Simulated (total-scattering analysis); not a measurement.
# Thermal motion in spinel CoAl₂O₄

448 atoms of spinel CoAl₂O₄ were heated step by step at zero pressure. The method: classical molecular dynamics, Morse and Coulomb pair potential with partial charges (Pedone, Malavasi, Menziani, Cormack and Segre, J. Phys. Chem. B 110, 11780 (2006)). On the left stands the X-ray G(r) at four temperatures, each an average over 5.2 ps, on the right the mean square displacement along one direction.

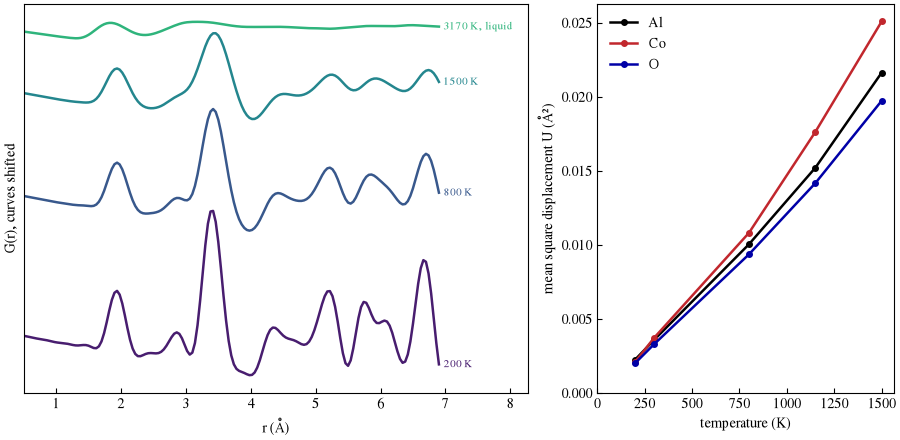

The peaks of G(r) are the distances between atoms; small ripples between them can come from the limited range of Q. Heating makes them wider and lower, since every atom swings further: U of O grows from 0.0020 Å² at 200 K to 0.020 Å² at 1500 K. Over that range T rises 7.5-fold and U between 9.7-fold (Al) and 12.1-fold (Co), more than in proportion, since the vibrations aren't quite harmonic. The motion is classical, so U goes to zero with the temperature; real atoms keep their zero-point motion. The crystal still holds at 1500 K, and the run at 3170 K is liquid. The melting point can't be read off from that: a small perfect crystal without a surface overheats, so it may even lie below 1500 K.

Values given without a source come from calculations.

Run time: 2.2 min on 1 thread of Intel Xeon Platinum 8488C (Sapphire Rapids), shared host (LAMMPS, dynamics of 58181 steps in all, Al2CoO4, 448 atoms).
